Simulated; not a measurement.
# CH₃BS: inputs that go wrong

3 inputs were typed for CH₃BS. Each is run as it stands; the log then has to tell whether the result can be used.

Method: the settings change from run to run; program: unnamed code, Gaussian basis.

### Step 1. The relaxed structure

An earlier PBE0-D4 in a triple-zeta def2 set relaxation fixed the geometry.

SMILES `BC=S`, 6 atoms, charge 0, spin multiplicity 1.

Atoms are counted from 1 here; the program's logs count them from 0.

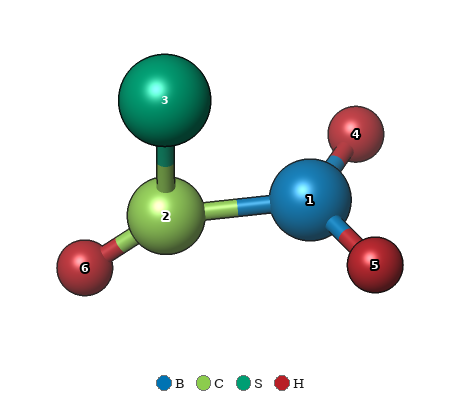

The geometry (boron blue, carbon green, sulfur teal, hydrogen red); atoms are numbered from 1 in the order of the file.

As a file:

| atom | x (Å) | y (Å) | z (Å) |
| --- | --- | --- | --- |
| B1 | -0.5611 | -0.2557 | -0.3756 |
| C2 | 0.6459 | 0.4817 | 0.1960 |
| S3 | 0.6959 | -0.6546 | 1.3498 |
| H4 | -0.3931 | -1.0587 | -1.2461 |
| H5 | -1.6600 | 0.0932 | -0.0568 |
| H6 | 1.3145 | 1.3300 | 0.0866 |

### Step 2. Try 1

Input file in.yaml:

```yaml
crystal:
  periodic: [false, false, false]
  atoms:
    - {symbol: B, position_ang: [-0.540196, -0.115906, -0.472219]}
    - {symbol: C, position_ang: [0.461366, 0.581993, 0.197421]}
    - {symbol: S, position_ang: [0.526251, -0.339888, 1.220461]}
    - {symbol: H, position_ang: [-0.452275, -1.008352, -1.274205]}
    - {symbol: H, position_ang: [-1.872395, 0.243139, -0.179664]}
    - {symbol: H, position_ang: [1.397690, 1.548503, 0.084129]}
basis:
  gaussian: {orbitals: def2-TZVPP}
hamiltonian: {xc: {name: B2PLYP}, dispersion: rvv10}
scf: {lower_state_search: off}
output: {forces: true}
```

On the command line:

```console
> dft run in.yaml --threads 2 --pin off --events-out ev --progress --plain --max-ram 4352MiB
```

What it wrote:

```text
Error: invalid value for `hamiltonian.dispersion`: this functional's text states its nonlocal part
```

It took 0.05 s on 2 threads of Intel Xeon 6975P-C, shared host.

Diagnosis: Refused before any calculation. The dispersion term doesn't go with the functional. Its coordinates are also moved off the relaxed structure. Fix: leave the dispersion key out, or pick one that has parameters for this functional.

### Step 3. Try 2

Input file in.yaml:

```yaml
crystal:
  periodic: [false, false, false]
  atoms:
    - {symbol: B, position_ang: [-0.575312, -0.224667, -0.346266]}
    - {symbol: C, position_ang: [0.579922, 0.266315, 0.164090]}
    - {symbol: S, position_ang: [0.728923, -0.652045, 1.306836]}
    - {symbol: H, position_ang: [-0.571940, -1.183337, -1.183156]}
    - {symbol: H, position_ang: [-1.553010, 0.227729, -0.165237]}
    - {symbol: H, position_ang: [1.133945, 1.293819, 0.059641]}
basis:
  gaussian: {orbitals: def2-TZVPD}
hamiltonian: {xc: {name: wB97M-V}}
relax: {f_tol: 0.0001, max_steps: 2}
```

Launched as before.

What it wrote:

```text
Functional definition: wB97M-V
  name "wB97M-V"
  cite "Mardirossian & Head-Gordon, J. Chem. Phys. 144, 214110 (2016) doi:10.1063/1.4952647"
  cite "Becke, J. Chem. Phys. 107, 8554 (1997) doi:10.1063/1.475007"
  cite "Vydrov & Van Voorhis, J. Chem. Phys. 133, 244103 (2010) doi:10.1063/1.3521275"
  # Of w^i u^j: cxij and so on, Table III.
  parameter omega = 0.3/bohr
  parameter cx = 0.15
  parameter cx01 = 1.007
  parameter cx10 = 0.259
  parameter css00 = 0.443
  parameter css04 = -1.437
  parameter css10 = -4.535
  parameter css20 = -3.390
  parameter css43 = 4.278
  parameter cos00 = 1.000
  parameter cos10 = 1.358
  parameter cos20 = 2.924
  parameter cos21 = -8.812
  parameter cos60 = -1.390
  parameter cos61 = 9.142
  parameter b = 6.0
  parameter c = 0.01
  gx(w, u) = 1 - cx + cx01*u + cx10*w
  gss(w, u) = css00 + css04*u^4 + css10*w + css20*w^2 + css43*w^4*u^3
  gos(w, u) = cos00 + cos10*w + (cos20 + cos21*u)*w^2 + (cos60 + cos61*u)*w^6
  exchange = spin_sum(e_x_unif_sr(omega)*gx(b97_w, b97_u_x)) + cx*exact_x_sr(omega) + exact_x_lr(omega)
  correlation = spin_sum(e_c_pw_mod_same_spin*gss(b97_w, b97_u_same))
      + integral(e_c_pw_mod_opposite_spin*gos(b97_w_opposite, b97_u_opposite)) + vv10(b, c)
788 factors; their error is unknown
333 factors; integrals over basis functions are off by at most 2.2e-6 eV
mean field evaluation 1: about -12590.7509 eV, gradient 3.7e1 eV
mean field evaluation 2: about -12590.8971 eV, gradient 3.5e1 eV
mean field evaluation 4: about -12593.9458 eV, gradient 1.0e0 eV
mean field evaluation 8: about -12593.9584 eV, gradient 2.7e-1 eV
mean field evaluation 16: about -12593.9586 eV, gradient 3.3e-4 eV
mean field -12593.95861075 eV, -462.8194424533 hartree, gradient 5.6e-5 eV, S^2 0.000000; 0 other end points of the search recorded, 0 dependent functions left out
the calculation of the forces begins
reference -12593.95867769 eV, -462.8194449132 hartree; 15, 15 occupied and 132, 132 virtual orbitals, 788 factors
relax step   1: F+E_penalty+E_count = -12593.95861075 eV  Δ(F+E_penalty+E_count) = +0.000e0 eV  max|allowed force component| = 1.049e1 eV/Å  Δτ_max = 0.0000 Å  (33 SCF iters, accepted)
these checks for a lower state are left out or cut short: starts, cluster_reference, orbital_swaps, neighbouring_geometries, increment
788 factors; their error is unknown
333 factors; integrals over basis functions are off by at most 2.2e-6 eV
mean field -12595.13746371 eV, -462.8627645005 hartree, gradient 1.5e-5 eV, S^2 0.000000; 0 other end points of the search recorded, 0 dependent functions left out
the calculation of the forces begins
reference -12595.13753149 eV, -462.8627669915 hartree; 15, 15 occupied and 132, 132 virtual orbitals, 788 factors
relax step   2: F+E_penalty+E_count = -12595.13746371 eV  Δ(F+E_penalty+E_count) = -1.179e0 eV  max|allowed force component| = 4.571e0 eV/Å  Δτ_max = 0.1256 Å  (45 SCF iters, accepted)
Error: geometry relaxation did not converge after 2 steps: max|allowed force component| = 4.57e0 eV/Å (threshold 1.0e-4). Raise `relax.max_steps` over both its present limit and 2, loosen `relax.f_tol`, or start from a geometry closer to equilibrium. Where this run's directory can be resumed (`checkpoint.write`), a resume goes on for up to `relax.max_steps` more
```

Run time: 6.5 s. Hardware: 2 threads of Intel Xeon 6975P-C, shared host; peak memory 0.37 GiB.

What is wrong: It stopped unconverged. The relaxation is allowed too few steps for its threshold. The start was also shaken off the relaxed geometry, so there is far to go. To mend it, raise relax.max_steps.

### Step 4. Try 3

Input file in.yaml:

```yaml
crystal:
  periodic: [false, false, false]
  atoms:
    - {symbol: B, position_ang: [-1.060399, -0.483203, -0.709771]}
    - {symbol: C, position_ang: [1.220592, 0.910261, 0.370376]}
    - {symbol: S, position_ang: [1.315056, -1.236973, 2.550688]}
    - {symbol: H, position_ang: [-0.742830, -2.000622, -2.354847]}
    - {symbol: H, position_ang: [-3.136953, 0.176115, -0.107320]}
    - {symbol: H, position_ang: [2.484089, 2.513289, 0.163570]}
basis:
  gaussian: {orbitals: aug-cc-pVTZ}
hamiltonian: {xc: {name: B3LYP}}
scf: {lower_state_search: full}
```

Same command.

What it wrote:

```text
Functional definition: B3LYP
  name "B3LYP"
  cite "Stephens, Devlin, Chabalowski & Frisch, J. Phys. Chem. 98, 11623 (1994) doi:10.1021/j100096a001"
  cite "Becke, Phys. Rev. A 38, 3098 (1988) doi:10.1103/PhysRevA.38.3098"
  cite "Lee, Yang & Parr, Phys. Rev. B 37, 785 (1988) doi:10.1103/PhysRevB.37.785"
  cite "Vosko, Wilk & Nusair, Can. J. Phys. 58, 1200 (1980) doi:10.1139/p80-159"
  parameter a0 = 0.2
  parameter ax = 0.72
  parameter ac = 0.81
  exchange = (1 - a0 - ax)*slater_x + ax*b88_x + a0*exact_x
  correlation = (1 - ac)*vwn_rpa_c + ac*lyp_c
970 factors; their error is unknown
mean field evaluation 1: about -12567.9724 eV, gradient 4.2e1 eV
mean field evaluation 2: about -12295.1594 eV, gradient 1.8e2 eV
mean field evaluation 4: about -12563.9584 eV, gradient 5.4e1 eV
mean field evaluation 8: about -12576.7245 eV, gradient 7.7e0 eV
mean field evaluation 16: about -12577.3692 eV, gradient 3.7e-5 eV
mean field evaluation 32: about -12577.3273 eV, gradient 8.5e-1 eV
mean field evaluation 64: about -12577.2636 eV, gradient 1.6e0 eV
mean field evaluation 96: about -12564.5211 eV, gradient 2.1e1 eV
mean field -12577.36917100 eV, -462.2097917873 hartree, gradient 1.3e-5 eV, S^2 0.000000; 9 other end points of the search recorded, 0 dependent functions left out
reference -12577.36957114 eV, -462.2098064920 hartree; 15, 15 occupied and 196, 196 virtual orbitals, 970 factors
Total energy: -12577.36957114 eV, -462.2098064920 hartree
```

Wall time 8.5 s (2 threads of Intel Xeon 6975P-C, shared host); peak memory 0.52 GiB.

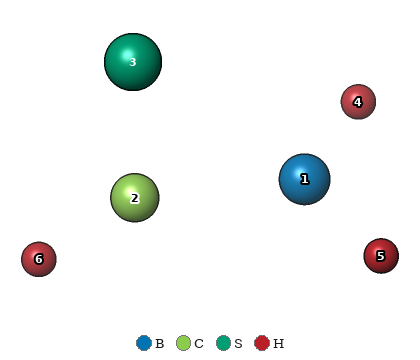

The geometry of this input.

What is wrong: The run converged, but a converged run isn't a right one. The coordinates are in bohr but typed as ångström. The shortest distance is 2.05 Å (C2–H6), against 1.09 Å in the relaxed molecule. Its energy is no property of the relaxed molecule. Cure: take the coordinates from the file in ångström.

### Step 5. Summary

| try | level | ended | cause | time |
| --- | --- | --- | --- | --- |
| 1 | B2PLYP/def2-TZVPP | refused | the dispersion term doesn't go with the functional | 0.05 s |
| 2 | wB97M-V/def2-TZVPD | not converged | the relaxation is allowed too few steps for its threshold | 6.5 s |
| 3 | B3LYP/aug-cc-pVTZ | converged | the coordinates are in bohr but typed as ångström | 8.5 s |

**Reading.** 1 refused, 1 not converged, 1 converged. A refusal costs next to no computing time. The dangerous case is the input that converges on a wrong geometry, charge, spin, basis or grid: often only a look at the input shows it.
